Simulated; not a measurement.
# Band structure of SiO₂ by LDA and HSE06

SiO₂ (space group I4̄2d, No. 122), a = 4.748 Å and c = 7.488 Å. The same cell and path were run with LDA and HSE06. Each set has its zero at its own valence-band top.

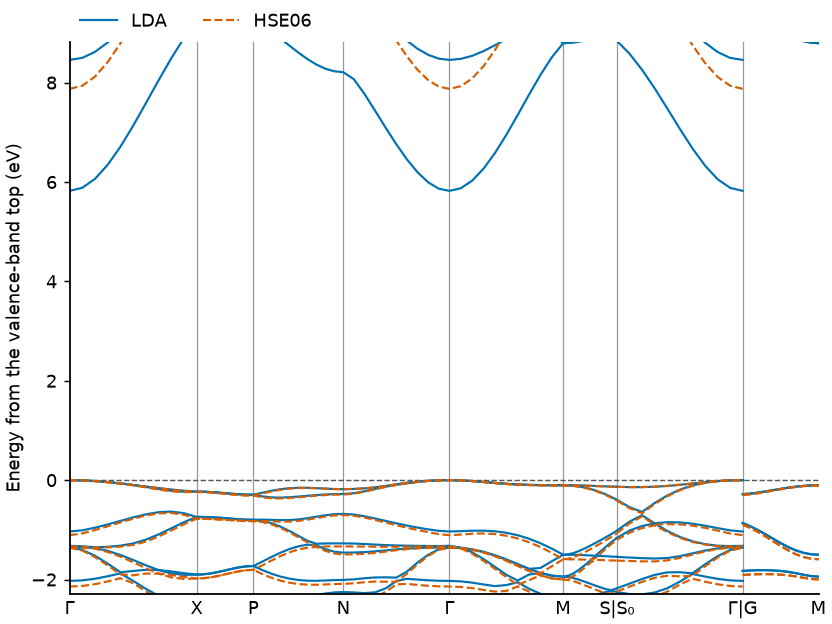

| functional | gap on the path (eV) | smallest vertical gap (eV) | valence top | conduction bottom |
| --- | --- | --- | --- | --- |
| LDA | 5.82 | 5.82 | Γ | Γ |
| HSE06 | 7.87 | 7.87 | Γ | Γ |

HSE06 gives the widest gap on this path, 7.87 eV, and LDA the narrowest, 5.82 eV: 2.05 eV apart. Both band edges stay at the same points.

Unless a measurement is named, the values are calculated.

What the underlying runs cost (SCF and bands, SiO2, 6 atoms, cutoff 420 eV), all on 1 × NVIDIA H100 80GB HBM3 (shared by up to 6 runs) with 3 threads of AMD EPYC 7R13 (Zen 3), shared host:

| level | k-mesh | wall time |
| --- | --- | --- |
| LDA | 6×6×6 | 9.6 s |
| HSE06 | 4×4×4 | 93 s |
